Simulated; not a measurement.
**Single-point calculation of C₂H₂ClNZn**

- system: C₂H₂ClNZn
- method: RKS wB97X-V/def2-TZVP

The geometry comes from this level: PBE0-D4/def2-TZVP. Figures and captions count atoms from 1; the log counts them from 0 in places.

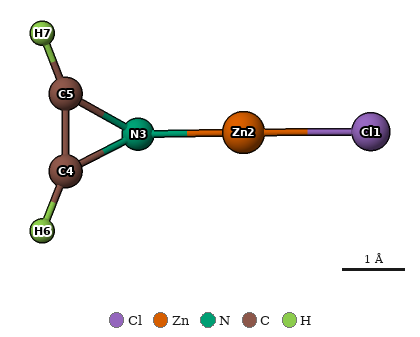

The structure as given in the input (ball-and-stick view, seen on its broad side; atoms are numbered from 1 in the order of the input). Sticks mark near contacts. Bond lengths as drawn: Cl–Zn 2.11 Å, C–C 1.27 Å, C–H 1.07 Å, C–N 1.50 Å and N–Zn 1.86 Å.

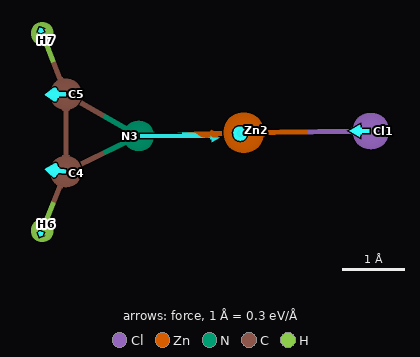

Forces on the atoms as teal arrows (ball-and-stick view, seen at an oblique angle; atoms are numbered from 1 in the order of the input). The largest act on N3 (0.43 eV/Å); C4, C5 (0.14 eV/Å); Zn2 (0.14 eV/Å). The geometry is not a stationary point of this energy.

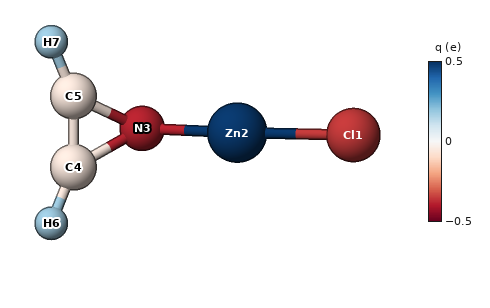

Mulliken charges, as the colour of each atom (ball-and-stick view, seen on its broad side; atoms are numbered from 1 in the order of the input; Mulliken charges depend strongly on the basis). By element: Cl −0.35, Zn +0.48, N −0.38, C −0.05 and H +0.18 e.

The input and output of the run follow.

The input:
```yaml
crystal:
  periodic: [false, false, false]
  atoms:
    - {symbol: Cl, position_ang: [0.005907, -3.607367, 1.261014]}
    - {symbol: Zn, position_ang: [-0.070549, -1.662986, 0.443118]}
    - {symbol: N, position_ang: [-0.330562, -0.133587, -0.580418]}
    - {symbol: C, position_ang: [-0.510339, 1.247353, -0.022332]}
    - {symbol: C, position_ang: [0.597878, 1.044727, -0.606123]}
    - {symbol: H, position_ang: [-1.259641, 1.814403, 0.497192]}
    - {symbol: H, position_ang: [1.567306, 1.297467, -0.992450]}
basis:
  gaussian: {orbitals: def2-TZVP}
hamiltonian: {xc: {name: wB97X-V}}
accuracy: high
output: {forces: true}
```

Run as:
```bash
dft run in.yaml --threads 4 --pin off --events-out ev --progress --plain --max-ram 10444MiB
```

Log:
```
Functional definition: wB97X-V
  name "wB97X-V"
  cite "Mardirossian & Head-Gordon, Phys. Chem. Chem. Phys. 16, 9904 (2014) doi:10.1039/C3CP54374A"
  cite "Becke, J. Chem. Phys. 107, 8554 (1997) doi:10.1063/1.475007"
  cite "Vydrov & Van Voorhis, J. Chem. Phys. 133, 244103 (2010) doi:10.1063/1.3521275"
  parameter omega = 0.3/bohr
  parameter cx = 0.167
  parameter cx1 = 0.603
  parameter cx2 = 1.194
  parameter css0 = 0.556
  parameter css1 = -0.257
  parameter cos0 = 1.219
  parameter cos1 = -1.850
  parameter b = 6.0
  parameter c = 0.01
  exchange = spin_sum(e_x_unif_sr(omega)*poly(b97_u_x, 1 - cx, cx1, cx2)) + cx*exact_x_sr(omega) + exact_x_lr(omega)
  correlation = spin_sum(e_c_pw_same_spin*poly(b97_u_same, css0, css1))
      + integral(e_c_pw_opposite_spin*poly(b97_u_opposite, cos0, cos1)) + vv10(b, c)
3236 factors; integrals over basis functions are off by at most 1.8e-8 eV
465 factors; integrals over basis functions are off by at most 1.7e-9 eV
mean field evaluation 1: about -64525.0861 eV, gradient 5.5e1 eV
mean field evaluation 2: about -64522.7895 eV, gradient 7.8e1 eV
mean field evaluation 4: about -64530.4999 eV, gradient 3.2e0 eV
mean field evaluation 8: about -64530.7011 eV, gradient 3.3e-1 eV
mean field evaluation 16: about -64530.7020 eV, gradient 5.6e-4 eV
mean field -64530.70199390 eV, -2371.4595577948 hartree, gradient 4.9e-8 eV, S^2 0.000000; 0 other end points of the search recorded, 0 dependent functions left out
the calculation of the forces begins
reference -64530.70199370 eV, -2371.4595577876 hartree; 34, 34 occupied and 156, 156 virtual orbitals, 3236 factors
Total energy: -64530.70199370 eV, -2371.4595577876 hartree
Atom 0 at     0.005907    -3.607367     1.261014 Å, force     0.011188     0.118042    -0.019381 eV/Å
Atom 1 at    -0.070549    -1.662986     0.443118 Å, force    -0.060923     0.013474    -0.120397 eV/Å
Atom 2 at    -0.330562    -0.133587    -0.580418 Å, force    -0.028087    -0.414739     0.089591 eV/Å
Atom 3 at    -0.510339     1.247353    -0.022332 Å, force     0.048443     0.124654     0.030578 eV/Å
Atom 4 at     0.597878     1.044727    -0.606123 Å, force     0.033076     0.127371     0.036606 eV/Å
Atom 5 at    -1.259641     1.814403     0.497192 Å, force    -0.035832     0.021899     0.009136 eV/Å
Atom 6 at     1.567306     1.297467    -0.992450 Å, force     0.032135     0.009299    -0.026134 eV/Å
Dipole moment:     0.145398     0.691498     0.036513 e Å
```

Summary:

- outcome: converged
- total energy: −64530.7020 eV
- SCF solution under orbital rotations: stable
- largest force (length of the vector): 0.425 eV/Å
- dipole moment: 3.40 D
- hardware: 4 threads of Arm Neoverse V2, 23 GiB of memory available, shared host
- wall time: 38 s (CPU time 2.4 min)
- peak memory: 1.3 GiB
